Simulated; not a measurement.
GeH₄: geometry relaxation

System: GeH₄.
Method: RKS PBE0-D4/def2-TZVP.

Figures and captions count atoms from 1; the log counts them from 0 in places.

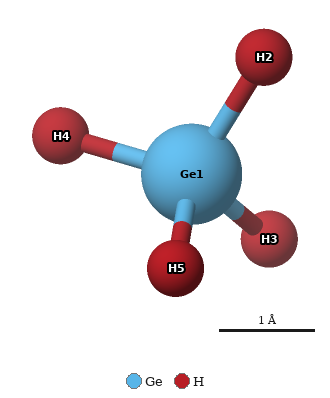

*The structure as given in the input (ball-and-stick view, seen at a tilt; atoms are numbered from 1 in the order of the input). Sticks mark near contacts.*

Input file:
```yaml
crystal:
  periodic: [false, false, false]
  atoms:
    - {symbol: Ge, position_ang: [-0.109488, 0.162812, 1.675560]}
    - {symbol: H, position_ang: [1.238598, 0.488337, 1.018011]}
    - {symbol: H, position_ang: [-0.719085, -1.077860, 1.008168]}
    - {symbol: H, position_ang: [-1.062761, 1.354619, 1.558133]}
    - {symbol: H, position_ang: [0.133607, -0.151748, 3.161883]}
basis:
  gaussian: {orbitals: def2-TZVP}
hamiltonian: {xc: pbe0, dispersion: d4}
relax: {f_tol: 0.005, max_steps: 200}
```

Run on 4 threads of Intel Xeon, 54 GiB of memory available, shared host.

Launch command:
```bash
dft run in.yaml --threads 4 --pin off --events-out ev --progress --plain --max-ram 9574MiB
```

Log:
```
Functional definition: PBE0
  name "PBE0"
  cite "Adamo & Barone, J. Chem. Phys. 110, 6158 (1999) doi:10.1063/1.478522"
  cite "Perdew, Burke & Ernzerhof, Phys. Rev. Lett. 77, 3865 (1996) doi:10.1103/PhysRevLett.77.3865"
  parent pbe
  parameter a = 0.25
  parameter kappa = 0.804
  parameter beta = 0.06672455060314922
  exchange = (1 - a)*pbe_x(kappa = kappa, mu = beta*pi^2/3) + a*exact_x
  correlation = pbe_c(beta = beta)
577 factors; their error is unknown
mean field evaluation 1: about -56575.1728 eV, gradient 1.6e1 eV
mean field evaluation 2: about -56575.3085 eV, gradient 1.4e1 eV
mean field evaluation 4: about -56575.4194 eV, gradient 3.0e-1 eV
mean field evaluation 8: about -56575.6919 eV, gradient 7.6e-4 eV
mean field -56575.69185336 eV, -2079.1183272298 hartree, gradient 1.7e-5 eV, S^2 0.000000; 0 other end points of the search recorded, 0 dependent functions left out
the calculation of the forces begins
reference -56575.69187819 eV, -2079.1183281422 hartree; 18, 18 occupied and 54, 54 virtual orbitals, 577 factors
relax step   1: F+E_penalty+E_count = -56575.72710894 eV  Δ(F+E_penalty+E_count) = +0.000e0 eV  max|allowed force component| = 1.389e-1 eV/Å  Δτ_max = 0.0000 Å  (20 SCF iters, accepted)
these checks for a lower state are left out or cut short: starts, cluster_reference, orbital_swaps, neighbouring_geometries, increment
577 factors; their error is unknown
mean field evaluation 16: about -56575.6934 eV, gradient 2.0e-5 eV
mean field -56575.69336966 eV, -2079.1183829528 hartree, gradient 4.1e-5 eV, S^2 0.000000; 0 other end points of the search recorded, 0 dependent functions left out
the calculation of the forces begins
reference -56575.69339449 eV, -2079.1183838652 hartree; 18, 18 occupied and 54, 54 virtual orbitals, 577 factors
relax step   2: F+E_penalty+E_count = -56575.72862496 eV  Δ(F+E_penalty+E_count) = -1.516e-3 eV  max|allowed force component| = 3.209e-2 eV/Å  Δτ_max = 0.0156 Å  (22 SCF iters, accepted)
these checks for a lower state are left out or cut short: starts, cluster_reference, orbital_swaps, neighbouring_geometries, increment
577 factors; their error is unknown
mean field -56575.69350170 eV, -2079.1183878050 hartree, gradient 6.3e-5 eV, S^2 0.000000; 0 other end points of the search recorded, 0 dependent functions left out
the calculation of the forces begins
reference -56575.69352652 eV, -2079.1183887172 hartree; 18, 18 occupied and 54, 54 virtual orbitals, 577 factors
relax step   3: F+E_penalty+E_count = -56575.72875738 eV  Δ(F+E_penalty+E_count) = -1.324e-4 eV  max|allowed force component| = 1.399e-2 eV/Å  Δτ_max = 0.0049 Å  (17 SCF iters, accepted)
these checks for a lower state are left out or cut short: starts, cluster_reference, orbital_swaps, neighbouring_geometries, increment
577 factors; their error is unknown
mean field -56575.69352885 eV, -2079.1183888027 hartree, gradient 1.9e-5 eV, S^2 0.000000; 0 other end points of the search recorded, 0 dependent functions left out
the calculation of the forces begins
reference -56575.69355367 eV, -2079.1183897151 hartree; 18, 18 occupied and 54, 54 virtual orbitals, 577 factors
relax step   4: F+E_penalty+E_count = -56575.72878422 eV  Δ(F+E_penalty+E_count) = -2.684e-5 eV  max|allowed force component| = 6.363e-4 eV/Å  Δτ_max = 0.0009 Å  (16 SCF iters, accepted)
577 factors; their error is unknown
mean field evaluation 32: about -56575.4221 eV, gradient 2.1e-2 eV
```

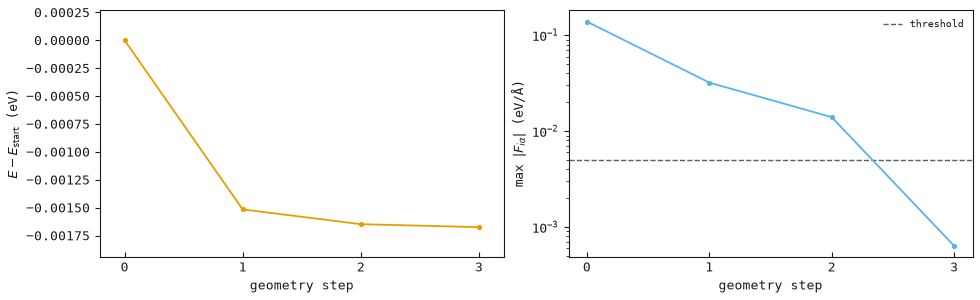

*Progress of the relaxation, step by step (the first geometry is step 0 here and step 1 in the log).*

After 3 geometry steps the energy has fallen by 0.002 eV. The largest force component goes from 0.14 to 0.00064 eV/Å. Ge1 moves most after the best rigid fit: 0.013 Å. By element the largest moves are Ge 0.013 Å, H 0.009 Å. (Atoms are counted from 1 in the order of the input.)

```
mean field -56575.69352885 eV, -2079.1183888027 hartree, gradient 1.9e-5 eV, S^2 0.000000; 1 other end points of the search recorded, 0 dependent functions left out
the calculation of the forces begins
reference -56575.69355367 eV, -2079.1183897151 hartree; 18, 18 occupied and 54, 54 virtual orbitals, 577 factors
Total energy: -56575.72880905 eV, -2079.1196853261 hartree
Atom 0 at    -0.103823     0.155229     1.684362 Å, force     0.000178    -0.000236     0.000070 eV/Å
Atom 1 at     1.233623     0.493258     1.012701 Å, force     0.000434     0.000071    -0.000130 eV/Å
Atom 2 at    -0.722833    -1.071948     1.002439 Å, force    -0.000156    -0.000398    -0.000121 eV/Å
Atom 3 at    -1.058365     1.349228     1.552790 Å, force    -0.000507     0.000636    -0.000011 eV/Å
Atom 4 at     0.132268    -0.149607     3.169464 Å, force     0.000051    -0.000072     0.000192 eV/Å
Dipole moment:     0.000001    -0.000000     0.000008 e Å
```

Trajectory as extended XYZ (Å, eV, eV/Å), 4 frames, from step=1 to step=4:
```
5
Properties=species:S:1:pos:R:3:forces:R:3 step=1 energy=-56575.72711
Ge   -0.1095    0.1628    1.6756    0.0992  -0.1329   0.1389
H     1.2386    0.4883    1.0180   -0.0314   0.0274  -0.0292
H    -0.7191   -1.0779    1.0082   -0.0181   0.0394  -0.0293
H    -1.0628    1.3546    1.5581   -0.0269   0.0348  -0.0359
H     0.1336   -0.1517    3.1619   -0.0228   0.0313  -0.0444
5
Properties=species:S:1:pos:R:3:forces:R:3 step=2 energy=-56575.72863
Ge   -0.1027    0.1538    1.6863    0.0050  -0.0067  -0.0004
H     1.2322    0.4949    1.0106    0.0039  -0.0089   0.0120
H    -0.7242   -1.0702    1.0001    0.0083  -0.0049   0.0132
H    -1.0563    1.3466    1.5511   -0.0166   0.0206   0.0074
H     0.1319   -0.1490    3.1736   -0.0005  -0.0001  -0.0321
5
Properties=species:S:1:pos:R:3:forces:R:3 step=3 energy=-56575.72876
Ge   -0.1038    0.1552    1.6844    0.0001  -0.0001   0.0001
H     1.2328    0.4931    1.0130    0.0135   0.0032  -0.0064
H    -0.7225   -1.0712    1.0028   -0.0060  -0.0125  -0.0065
H    -1.0578    1.3485    1.5528   -0.0100   0.0125  -0.0011
H     0.1321   -0.1494    3.1687    0.0024  -0.0031   0.0140
5
Properties=species:S:1:pos:R:3:forces:R:3 step=4 energy=-56575.72878
Ge   -0.1038    0.1552    1.6844    0.0002  -0.0002   0.0001
H     1.2336    0.4933    1.0127    0.0004   0.0001  -0.0001
H    -0.7228   -1.0719    1.0024   -0.0002  -0.0004  -0.0001
H    -1.0584    1.3492    1.5528   -0.0005   0.0006   0.0000
H     0.1323   -0.1496    3.1695    0.0001  -0.0001   0.0002
```

Key numbers:

```tsv
quantity	value
outcome	converged
total energy	−56575.7288 eV
mean-field energy	−56575.6936 eV
dispersion energy	−0.0353 eV
SCF solution under orbital rotations	stable
largest force (length of the vector) at the end	0.001 eV/Å
dipole moment	0.00 D
wall time	2.2 s (CPU time 6.4 s)
peak memory	0.5 GiB
```
